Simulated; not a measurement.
# ZrHCl (triplet): PBE, BLYP, r2SCAN, B97M-V, PBE0, B3LYP over vertical spin and charge gaps, def2-QZVPP

Aim: run ZrHCl (triplet) with these functionals over vertical spin and charge gaps, and hold them against the top wave-function level at the same points.

Method: def2-QZVPP, all electrons in the functionals; program: unnamed code, Gaussian basis.

Plan: PBE, BLYP, r2SCAN, B97M-V, PBE0, B3LYP, at charge 0, triplet; charge 0, singlet; charge 0, quintet; charge 1, doublet; charge 1, quartet.

2 further runs of the same task are left out: 2 set aside as unsound or not needed.

### 1 The geometry

The geometry is a PBE0/def2-TZVP stationary point (not a proven minimum). No spin-orbit coupling is included. Elements past krypton take def2 core potentials.

3 atoms, charge 0, spin multiplicity 3.

Atoms are counted from 1 here; the program's logs count them from 0.

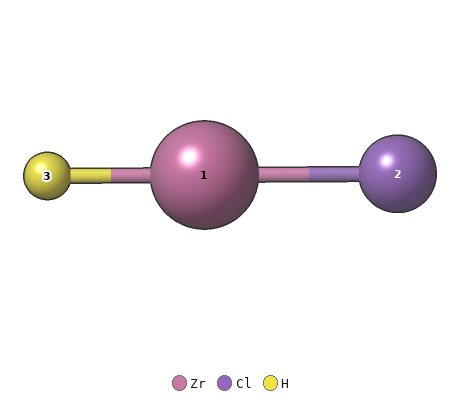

The geometry (zirconium pink, chlorine purple, hydrogen yellow); atoms are numbered from 1 in the order of the file.

No dispersion term is added; B97M-V holds VV10 nonlocal correlation. B3LYP takes the VWN-RPA correlation.

The geometry shown and the zero of energy belong to the point charge 0, triplet. The yardstick, UCCSD(T), and other wave-function levels (R restricted, U unrestricted, valence and pair active spaces) come from earlier runs.

### 2 PBE, charge 0, triplet

in.yaml

```yaml
crystal:
  periodic: [false, false, false]
  atoms:
    - {symbol: Zr, position_ang: [0.000000, 0.000000, 0.148733]}
    - {symbol: Cl, position_ang: [0.000000, 0.000000, -2.230367]}
    - {symbol: H, position_ang: [0.000000, 0.000000, 2.081633]}
basis:
  gaussian: {orbitals: "def2-QZVPP.json"}
magnetization: {spin_polarized: true, initial_magnetization: 2}
hamiltonian: {xc: {name: PBE}}
output: {orbitals: {seedname: orbitals}}
```

Command:

```sh
> dft run in.yaml --threads 2 --pin off --events-out ev --progress --plain --max-ram 24576MiB --backend cuda --devices 0, --max-vram 18GiB
```

Output, shortened:

```text
Functional definition: PBE
  name "PBE"
  cite "Perdew, Burke & Ernzerhof, Phys. Rev. Lett. 77, 3865 (1996) doi:10.1103/PhysRevLett.77.3865"
  parent pbe
[...]
766 factors; their error is unknown
[...]
mean field -13814.24745176 eV, -507.6642302190 hartree, gradient 1.4e-5 eV, S^2 2.004163; 9 other end points of the search recorded, 0 dependent functions left out
reference -13814.24749943 eV, -507.6642319708 hartree; 16, 14 occupied and 165, 167 virtual orbitals, 766 factors
Total energy: -13814.24749943 eV, -507.6642319708 hartree
```

It took 8 s on 1 × H100 (card shared with other runs) with 2 threads of AMD EPYC 7R13, shared host; peak host memory 0.81 GiB.

From the report: ⟨S²⟩ of the determinant 2.004 (pure triplet: 2.00).

### 3 PBE, charge 0, singlet

Edit in.yaml of step 2 so:

```diff
@@ -8,3 +8,3 @@
   gaussian: {orbitals: "def2-QZVPP.json"}
-magnetization: {spin_polarized: true, initial_magnetization: 2}
+magnetization: {spin_polarized: true, initial_magnetization: 0}
 hamiltonian: {xc: {name: PBE}}
```

Same command.

Output, shortened:

```text
Functional definition: PBE
  name "PBE"
  cite "Perdew, Burke & Ernzerhof, Phys. Rev. Lett. 77, 3865 (1996) doi:10.1103/PhysRevLett.77.3865"
  parent pbe
[...]
766 factors; their error is unknown
[...]
mean field -13814.12805462 eV, -507.6598424550 hartree, gradient 1.9e-5 eV, S^2 0.959879; 17 other end points of the search recorded, 0 dependent functions left out
reference -13814.12809897 eV, -507.6598440848 hartree; 15, 15 occupied and 166, 166 virtual orbitals, 766 factors
Total energy: -13814.12809897 eV, -507.6598440848 hartree
```

It took 10 s on 1 × H100 (card shared with other runs) with 2 threads of AMD EPYC 7R13, shared host; peak host memory 0.85 GiB.

From the report: ⟨S²⟩ of the determinant 0.960 (pure singlet: 0.00). The determinant is far from a pure spin state, so its energy mixes those of several spin states (harmless only where they are near-degenerate, as at dissociation).

From charge 0, triplet: +11.5 kJ/mol.

### 4 PBE, charge 0, quintet

Edit in.yaml of step 3 so:

```diff
@@ -8,3 +8,3 @@
   gaussian: {orbitals: "def2-QZVPP.json"}
-magnetization: {spin_polarized: true, initial_magnetization: 0}
+magnetization: {spin_polarized: true, initial_magnetization: 4}
 hamiltonian: {xc: {name: PBE}}
```

Launched as before.

Output, shortened:

```text
Functional definition: PBE
  name "PBE"
  cite "Perdew, Burke & Ernzerhof, Phys. Rev. Lett. 77, 3865 (1996) doi:10.1103/PhysRevLett.77.3865"
  parent pbe
[...]
766 factors; their error is unknown
[...]
mean field -13811.34041366 eV, -507.5573985393 hartree, gradient 4.5e-6 eV, S^2 6.003428; 11 other end points of the search recorded, 0 dependent functions left out
reference -13811.34046949 eV, -507.5574005910 hartree; 17, 13 occupied and 164, 168 virtual orbitals, 766 factors
Total energy: -13811.34046949 eV, -507.5574005910 hartree
```

It took 12 s on 1 × H100 (card shared with other runs) with 2 threads of AMD EPYC 7R13, shared host; peak host memory 0.86 GiB.

From the report: ⟨S²⟩ of the determinant 6.003 (pure quintet: 6.00).

From charge 0, triplet: +280.5 kJ/mol.

### 5 PBE, charge 1, doublet

Edit in.yaml of step 4 so:

```diff
@@ -8,3 +8,4 @@
   gaussian: {orbitals: "def2-QZVPP.json"}
-magnetization: {spin_polarized: true, initial_magnetization: 4}
+total_charge: 1
+magnetization: {spin_polarized: true, initial_magnetization: 1}
 hamiltonian: {xc: {name: PBE}}
```

Launched as before.

Output, shortened:

```text
Functional definition: PBE
  name "PBE"
  cite "Perdew, Burke & Ernzerhof, Phys. Rev. Lett. 77, 3865 (1996) doi:10.1103/PhysRevLett.77.3865"
  parent pbe
[...]
766 factors; their error is unknown
[...]
mean field -13806.54546435 eV, -507.3811874023 hartree, gradient 4.5e-6 eV, S^2 0.754889; 9 other end points of the search recorded, 0 dependent functions left out
reference -13806.54550487 eV, -507.3811888914 hartree; 15, 14 occupied and 166, 167 virtual orbitals, 766 factors
Total energy: -13806.54550487 eV, -507.3811888914 hartree
```

Wall time 12 s (1 × H100 (card shared with other runs) with 2 threads of AMD EPYC 7R13, shared host); peak host memory 0.83 GiB.

From the report: ⟨S²⟩ of the determinant 0.755 (pure doublet: 0.75).

From charge 0, triplet: +743.1 kJ/mol.

### 6 PBE, charge 1, quartet

Edit in.yaml of step 5 so:

```diff
@@ -9,3 +9,3 @@
 total_charge: 1
-magnetization: {spin_polarized: true, initial_magnetization: 1}
+magnetization: {spin_polarized: true, initial_magnetization: 3}
 hamiltonian: {xc: {name: PBE}}
```

Same command.

Output, shortened:

```text
Functional definition: PBE
  name "PBE"
  cite "Perdew, Burke & Ernzerhof, Phys. Rev. Lett. 77, 3865 (1996) doi:10.1103/PhysRevLett.77.3865"
  parent pbe
[...]
766 factors; their error is unknown
[...]
mean field -13804.72449466 eV, -507.3142680002 hartree, gradient 2.5e-6 eV, S^2 3.755996; 15 other end points of the search recorded, 0 dependent functions left out
reference -13804.72454500 eV, -507.3142698502 hartree; 16, 13 occupied and 165, 168 virtual orbitals, 766 factors
Total energy: -13804.72454500 eV, -507.3142698502 hartree
```

Wall time 18 s (1 × H100 (card shared with other runs) with 2 threads of AMD EPYC 7R13, shared host); peak host memory 0.85 GiB.

From the report: ⟨S²⟩ of the determinant 3.756 (pure quartet: 3.75).

From charge 0, triplet: +918.8 kJ/mol.

### 7 BLYP, charge 0, triplet

Edit in.yaml of step 6 so:

```diff
@@ -8,5 +8,3 @@
   gaussian: {orbitals: "def2-QZVPP.json"}
-total_charge: 1
-magnetization: {spin_polarized: true, initial_magnetization: 3}
-hamiltonian: {xc: {name: PBE}}
-output: {orbitals: {seedname: orbitals}}
+magnetization: {spin_polarized: true, initial_magnetization: 2}
+hamiltonian: {xc: {name: BLYP}}
```

Same command.

Output, shortened:

```text
Functional definition: BLYP
  name "BLYP"
  cite "Becke, Phys. Rev. A 38, 3098 (1988) doi:10.1103/PhysRevA.38.3098"
  cite "Lee, Yang & Parr, Phys. Rev. B 37, 785 (1988) doi:10.1103/PhysRevB.37.785"
[...]
766 factors; their error is unknown
[...]
mean field -13818.39171549 eV, -507.8165291020 hartree, gradient 2.2e-5 eV, S^2 2.002400; 9 other end points of the search recorded, 0 dependent functions left out
reference -13818.39200805 eV, -507.8165398532 hartree; 16, 14 occupied and 165, 167 virtual orbitals, 766 factors
Total energy: -13818.39200805 eV, -507.8165398532 hartree
```

Wall time 13 s (1 × H100 (card shared with other runs) with 2 threads of AMD EPYC 7R13, shared host); peak host memory 0.81 GiB.

From the report: ⟨S²⟩ of the determinant 2.002 (pure triplet: 2.00).

### 8 BLYP, charge 0, singlet

Edit in.yaml of step 7 so:

```diff
@@ -8,3 +8,3 @@
   gaussian: {orbitals: "def2-QZVPP.json"}
-magnetization: {spin_polarized: true, initial_magnetization: 2}
+magnetization: {spin_polarized: true, initial_magnetization: 0}
 hamiltonian: {xc: {name: BLYP}}
```

The command is unchanged.

Output, shortened:

```text
Functional definition: BLYP
  name "BLYP"
  cite "Becke, Phys. Rev. A 38, 3098 (1988) doi:10.1103/PhysRevA.38.3098"
  cite "Lee, Yang & Parr, Phys. Rev. B 37, 785 (1988) doi:10.1103/PhysRevB.37.785"
[...]
766 factors; their error is unknown
[...]
mean field -13818.31612373 eV, -507.8137511559 hartree, gradient 2.4e-5 eV, S^2 0.950786; 14 other end points of the search recorded, 0 dependent functions left out
reference -13818.31641401 eV, -507.8137618238 hartree; 15, 15 occupied and 166, 166 virtual orbitals, 766 factors
Total energy: -13818.31641401 eV, -507.8137618238 hartree
```

It took 12 s on 1 × H100 (card shared with other runs) with 2 threads of AMD EPYC 7R13, shared host; peak host memory 0.86 GiB.

From the report: ⟨S²⟩ of the determinant 0.951 (pure singlet: 0.00). The determinant is far from a pure spin state, so its energy mixes those of several spin states (harmless only where they are near-degenerate, as at dissociation).

From charge 0, triplet: +7.3 kJ/mol.

### 9 BLYP, charge 0, quintet

Edit in.yaml of step 8 so:

```diff
@@ -8,3 +8,3 @@
   gaussian: {orbitals: "def2-QZVPP.json"}
-magnetization: {spin_polarized: true, initial_magnetization: 0}
+magnetization: {spin_polarized: true, initial_magnetization: 4}
 hamiltonian: {xc: {name: BLYP}}
```

Launched as before.

Output, shortened:

```text
Functional definition: BLYP
  name "BLYP"
  cite "Becke, Phys. Rev. A 38, 3098 (1988) doi:10.1103/PhysRevA.38.3098"
  cite "Lee, Yang & Parr, Phys. Rev. B 37, 785 (1988) doi:10.1103/PhysRevB.37.785"
[...]
766 factors; their error is unknown
[...]
mean field -13815.28319839 eV, -507.7022932054 hartree, gradient 2.2e-6 eV, S^2 6.002789; 13 other end points of the search recorded, 0 dependent functions left out
reference -13815.28349831 eV, -507.7023042276 hartree; 17, 13 occupied and 164, 168 virtual orbitals, 766 factors
Total energy: -13815.28349831 eV, -507.7023042276 hartree
```

Run time: 12 s. Hardware: 1 × H100 (card shared with other runs) with 2 threads of AMD EPYC 7R13, shared host; peak host memory 0.85 GiB.

From the report: ⟨S²⟩ of the determinant 6.003 (pure quintet: 6.00).

From charge 0, triplet: +299.9 kJ/mol.

### 10 BLYP, charge 1, doublet

Edit in.yaml of step 9 so:

```diff
@@ -8,3 +8,4 @@
   gaussian: {orbitals: "def2-QZVPP.json"}
-magnetization: {spin_polarized: true, initial_magnetization: 4}
+total_charge: 1
+magnetization: {spin_polarized: true, initial_magnetization: 1}
 hamiltonian: {xc: {name: BLYP}}
```

The command is unchanged.

Output, shortened:

```text
Functional definition: BLYP
  name "BLYP"
  cite "Becke, Phys. Rev. A 38, 3098 (1988) doi:10.1103/PhysRevA.38.3098"
  cite "Lee, Yang & Parr, Phys. Rev. B 37, 785 (1988) doi:10.1103/PhysRevB.37.785"
[...]
766 factors; their error is unknown
[...]
mean field -13810.77283664 eV, -507.5365404686 hartree, gradient 7.3e-6 eV, S^2 0.753914; 8 other end points of the search recorded, 0 dependent functions left out
reference -13810.77313702 eV, -507.5365515071 hartree; 15, 14 occupied and 166, 167 virtual orbitals, 766 factors
Total energy: -13810.77313702 eV, -507.5365515071 hartree
```

Wall time 22 s (1 × H100 (card shared with other runs) with 2 threads of AMD EPYC 7R13, shared host); peak host memory 0.84 GiB.

From the report: ⟨S²⟩ of the determinant 0.754 (pure doublet: 0.75).

From charge 0, triplet: +735.1 kJ/mol.

### 11 BLYP, charge 1, quartet

Edit in.yaml of step 10 so:

```diff
@@ -9,3 +9,3 @@
 total_charge: 1
-magnetization: {spin_polarized: true, initial_magnetization: 1}
+magnetization: {spin_polarized: true, initial_magnetization: 3}
 hamiltonian: {xc: {name: BLYP}}
```

Same command.

Output, shortened:

```text
Functional definition: BLYP
  name "BLYP"
  cite "Becke, Phys. Rev. A 38, 3098 (1988) doi:10.1103/PhysRevA.38.3098"
  cite "Lee, Yang & Parr, Phys. Rev. B 37, 785 (1988) doi:10.1103/PhysRevB.37.785"
[...]
766 factors; their error is unknown
[...]
mean field -13808.93703366 eV, -507.4690759533 hartree, gradient 1.7e-5 eV, S^2 3.754114; 12 other end points of the search recorded, 0 dependent functions left out
reference -13808.93733794 eV, -507.4690871354 hartree; 16, 13 occupied and 165, 168 virtual orbitals, 766 factors
Total energy: -13808.93733794 eV, -507.4690871354 hartree
```

It took 9.5 s on 1 × H100 (card shared with other runs) with 2 threads of AMD EPYC 7R13, shared host; peak host memory 0.85 GiB.

From the report: ⟨S²⟩ of the determinant 3.754 (pure quartet: 3.75).

From charge 0, triplet: +912.2 kJ/mol.

### 12 r2SCAN, charge 0, triplet

Edit in.yaml of step 11 so:

```diff
@@ -8,4 +8,3 @@
   gaussian: {orbitals: "def2-QZVPP.json"}
-total_charge: 1
-magnetization: {spin_polarized: true, initial_magnetization: 3}
-hamiltonian: {xc: {name: BLYP}}
+magnetization: {spin_polarized: true, initial_magnetization: 2}
+hamiltonian: {xc: {name: r2SCAN}}
```

The command is unchanged.

Output, shortened:

```text
Functional definition: r2SCAN
  name "r2SCAN"
  cite "Furness, Kaplan, Ning, Perdew & Sun, J. Phys. Chem. Lett. 11, 8208 (2020) doi:10.1021/acs.jpclett.0c02405"
  cite "Furness, Kaplan, Ning, Perdew & Sun, J. Phys. Chem. Lett. 11, 9248 (2020) doi:10.1021/acs.jpclett.0c03077"
  parent r2scan
[...]
766 factors; their error is unknown
[...]
mean field -13819.05513384 eV, -507.8409092767 hartree, gradient 6.2e-6 eV, S^2 2.005799; 11 other end points of the search recorded, 0 dependent functions left out
reference -13819.05515581 eV, -507.8409100842 hartree; 16, 14 occupied and 165, 167 virtual orbitals, 766 factors
Total energy: -13819.05515581 eV, -507.8409100842 hartree
```

Run time: 12 s. Hardware: 1 × H100 (card shared with other runs) with 2 threads of AMD EPYC 7R13, shared host; peak host memory 0.89 GiB.

From the report: ⟨S²⟩ of the determinant 2.006 (pure triplet: 2.00).

### 13 r2SCAN, charge 0, singlet

Edit in.yaml of step 12 so:

```diff
@@ -8,3 +8,3 @@
   gaussian: {orbitals: "def2-QZVPP.json"}
-magnetization: {spin_polarized: true, initial_magnetization: 2}
+magnetization: {spin_polarized: true, initial_magnetization: 0}
 hamiltonian: {xc: {name: r2SCAN}}
```

The command is unchanged.

Output, shortened:

```text
Functional definition: r2SCAN
  name "r2SCAN"
  cite "Furness, Kaplan, Ning, Perdew & Sun, J. Phys. Chem. Lett. 11, 8208 (2020) doi:10.1021/acs.jpclett.0c02405"
  cite "Furness, Kaplan, Ning, Perdew & Sun, J. Phys. Chem. Lett. 11, 9248 (2020) doi:10.1021/acs.jpclett.0c03077"
  parent r2scan
[...]
766 factors; their error is unknown
[...]
mean field -13818.87918424 eV, -507.8344432481 hartree, gradient 2.0e-5 eV, S^2 0.984170; 10 other end points of the search recorded, 0 dependent functions left out
reference -13818.87920637 eV, -507.8344440613 hartree; 15, 15 occupied and 166, 166 virtual orbitals, 766 factors
Total energy: -13818.87920637 eV, -507.8344440613 hartree
```

Run time: 11 s. Hardware: 1 × H100 (card shared with other runs) with 2 threads of AMD EPYC 7R13, shared host; peak host memory 0.88 GiB.

From the report: ⟨S²⟩ of the determinant 0.984 (pure singlet: 0.00). The determinant is far from a pure spin state, so its energy mixes those of several spin states (harmless only where they are near-degenerate, as at dissociation).

From charge 0, triplet: +17.0 kJ/mol.

### 14 r2SCAN, charge 0, quintet

Edit in.yaml of step 13 so:

```diff
@@ -8,3 +8,3 @@
   gaussian: {orbitals: "def2-QZVPP.json"}
-magnetization: {spin_polarized: true, initial_magnetization: 0}
+magnetization: {spin_polarized: true, initial_magnetization: 4}
 hamiltonian: {xc: {name: r2SCAN}}
```

The command is unchanged.

Output, shortened:

```text
Functional definition: r2SCAN
  name "r2SCAN"
  cite "Furness, Kaplan, Ning, Perdew & Sun, J. Phys. Chem. Lett. 11, 8208 (2020) doi:10.1021/acs.jpclett.0c02405"
  cite "Furness, Kaplan, Ning, Perdew & Sun, J. Phys. Chem. Lett. 11, 9248 (2020) doi:10.1021/acs.jpclett.0c03077"
  parent r2scan
[...]
766 factors; their error is unknown
[...]
mean field -13816.15620573 eV, -507.7343756337 hartree, gradient 2.2e-6 eV, S^2 6.005027; 12 other end points of the search recorded, 0 dependent functions left out
reference -13816.15623144 eV, -507.7343765783 hartree; 17, 13 occupied and 164, 168 virtual orbitals, 766 factors
Total energy: -13816.15623144 eV, -507.7343765783 hartree
```

Wall time 19 s (1 × H100 (card shared with other runs) with 2 threads of AMD EPYC 7R13, shared host); peak host memory 0.88 GiB.

From the report: ⟨S²⟩ of the determinant 6.005 (pure quintet: 6.00).

From charge 0, triplet: +279.7 kJ/mol.

### 15 r2SCAN, charge 1, doublet

Edit in.yaml of step 14 so:

```diff
@@ -8,3 +8,4 @@
   gaussian: {orbitals: "def2-QZVPP.json"}
-magnetization: {spin_polarized: true, initial_magnetization: 4}
+total_charge: 1
+magnetization: {spin_polarized: true, initial_magnetization: 1}
 hamiltonian: {xc: {name: r2SCAN}}
```

The command is unchanged.

Output, shortened:

```text
Functional definition: r2SCAN
  name "r2SCAN"
  cite "Furness, Kaplan, Ning, Perdew & Sun, J. Phys. Chem. Lett. 11, 8208 (2020) doi:10.1021/acs.jpclett.0c02405"
  cite "Furness, Kaplan, Ning, Perdew & Sun, J. Phys. Chem. Lett. 11, 9248 (2020) doi:10.1021/acs.jpclett.0c03077"
  parent r2scan
[...]
766 factors; their error is unknown
[...]
mean field -13811.23122506 eV, -507.5533859322 hartree, gradient 5.2e-6 eV, S^2 0.758028; 9 other end points of the search recorded, 0 dependent functions left out
reference -13811.23123959 eV, -507.5533864663 hartree; 15, 14 occupied and 166, 167 virtual orbitals, 766 factors
Total energy: -13811.23123959 eV, -507.5533864663 hartree
```

Wall time 26 s (1 × H100 (card shared with other runs) with 2 threads of AMD EPYC 7R13, shared host); peak host memory 0.87 GiB.

From the report: ⟨S²⟩ of the determinant 0.758 (pure doublet: 0.75).

From charge 0, triplet: +754.9 kJ/mol.

### 16 r2SCAN, charge 1, quartet

Edit in.yaml of step 15 so:

```diff
@@ -9,3 +9,3 @@
 total_charge: 1
-magnetization: {spin_polarized: true, initial_magnetization: 1}
+magnetization: {spin_polarized: true, initial_magnetization: 3}
 hamiltonian: {xc: {name: r2SCAN}}
```

The command is unchanged.

Output, shortened:

```text
Functional definition: r2SCAN
  name "r2SCAN"
  cite "Furness, Kaplan, Ning, Perdew & Sun, J. Phys. Chem. Lett. 11, 8208 (2020) doi:10.1021/acs.jpclett.0c02405"
  cite "Furness, Kaplan, Ning, Perdew & Sun, J. Phys. Chem. Lett. 11, 9248 (2020) doi:10.1021/acs.jpclett.0c03077"
  parent r2scan
[...]
766 factors; their error is unknown
[...]
mean field -13809.47484735 eV, -507.4888402417 hartree, gradient 3.8e-7 eV, S^2 3.758428; 20 other end points of the search recorded, 0 dependent functions left out
reference -13809.47486654 eV, -507.4888409469 hartree; 16, 13 occupied and 165, 168 virtual orbitals, 766 factors
Total energy: -13809.47486654 eV, -507.4888409469 hartree
```

Run time: 23 s. Hardware: 1 × H100 (card shared with other runs) with 2 threads of AMD EPYC 7R13, shared host; peak host memory 0.9 GiB.

From the report: ⟨S²⟩ of the determinant 3.758 (pure quartet: 3.75).

From charge 0, triplet: +924.4 kJ/mol.

### 17 B97M-V, charge 0, triplet

Edit in.yaml of step 16 so:

```diff
@@ -8,4 +8,3 @@
   gaussian: {orbitals: "def2-QZVPP.json"}
-total_charge: 1
-magnetization: {spin_polarized: true, initial_magnetization: 3}
-hamiltonian: {xc: {name: r2SCAN}}
+magnetization: {spin_polarized: true, initial_magnetization: 2}
+hamiltonian: {xc: {name: B97M-V}}
```

The command is unchanged.

Output, shortened:

```text
Functional definition: B97M-V
  name "B97M-V"
  cite "Mardirossian & Head-Gordon, J. Chem. Phys. 142, 074111 (2015) doi:10.1063/1.4907719"
  cite "Becke, J. Chem. Phys. 107, 8554 (1997) doi:10.1063/1.475007"
  cite "Vydrov & Van Voorhis, J. Chem. Phys. 133, 244103 (2010) doi:10.1063/1.3521275"
  # Of w^i u^j: cxij and so on, Table III.
[...]
  gx(w, u) = cx00 + cx01*u + cx02*u^2 + (cx10 + cx11*u)*w
[...]
  gos(w, u) = cos00 + cos01*u + cos03*u^3 + cos10*w + cos32*w^3*u^2
[...]
      + integral(e_c_pw_mod_opposite_spin*gos(b97_w_opposite, b97_u_opposite)) + vv10(b, c)
766 factors; their error is unknown
[...]
mean field -13816.53203165 eV, -507.7481869813 hartree, gradient 9.2e-6 eV, S^2 2.006216; 6 other end points of the search recorded, 0 dependent functions left out
reference -13816.53210075 eV, -507.7481895206 hartree; 16, 14 occupied and 165, 167 virtual orbitals, 766 factors
Total energy: -13816.53210075 eV, -507.7481895206 hartree
```

It took 26 s on 1 × H100 (card shared with other runs) with 2 threads of AMD EPYC 7R13, shared host; peak host memory 0.97 GiB.

From the report: ⟨S²⟩ of the determinant 2.006 (pure triplet: 2.00).

### 18 B97M-V, charge 0, singlet

Edit in.yaml of step 17 so:

```diff
@@ -8,3 +8,3 @@
   gaussian: {orbitals: "def2-QZVPP.json"}
-magnetization: {spin_polarized: true, initial_magnetization: 2}
+magnetization: {spin_polarized: true, initial_magnetization: 0}
 hamiltonian: {xc: {name: B97M-V}}
```

The command is unchanged.

Output, shortened:

```text
Functional definition: B97M-V
  name "B97M-V"
  cite "Mardirossian & Head-Gordon, J. Chem. Phys. 142, 074111 (2015) doi:10.1063/1.4907719"
  cite "Becke, J. Chem. Phys. 107, 8554 (1997) doi:10.1063/1.475007"
  cite "Vydrov & Van Voorhis, J. Chem. Phys. 133, 244103 (2010) doi:10.1063/1.3521275"
  # Of w^i u^j: cxij and so on, Table III.
[...]
  gx(w, u) = cx00 + cx01*u + cx02*u^2 + (cx10 + cx11*u)*w
[...]
  gos(w, u) = cos00 + cos01*u + cos03*u^3 + cos10*w + cos32*w^3*u^2
[...]
      + integral(e_c_pw_mod_opposite_spin*gos(b97_w_opposite, b97_u_opposite)) + vv10(b, c)
766 factors; their error is unknown
[...]
mean field -13816.21457796 eV, -507.7365207734 hartree, gradient 6.8e-6 eV, S^2 0.962870; 14 other end points of the search recorded, 0 dependent functions left out
reference -13816.21464319 eV, -507.7365231705 hartree; 15, 15 occupied and 166, 166 virtual orbitals, 766 factors
Total energy: -13816.21464319 eV, -507.7365231705 hartree
```

It took 19 s on 1 × H100 (card shared with other runs) with 2 threads of AMD EPYC 7R13, shared host; peak host memory 0.98 GiB.

From the report: ⟨S²⟩ of the determinant 0.963 (pure singlet: 0.00). The determinant is far from a pure spin state, so its energy mixes those of several spin states (harmless only where they are near-degenerate, as at dissociation).

From charge 0, triplet: +30.6 kJ/mol.

(Part 1 of 2 ends here.)
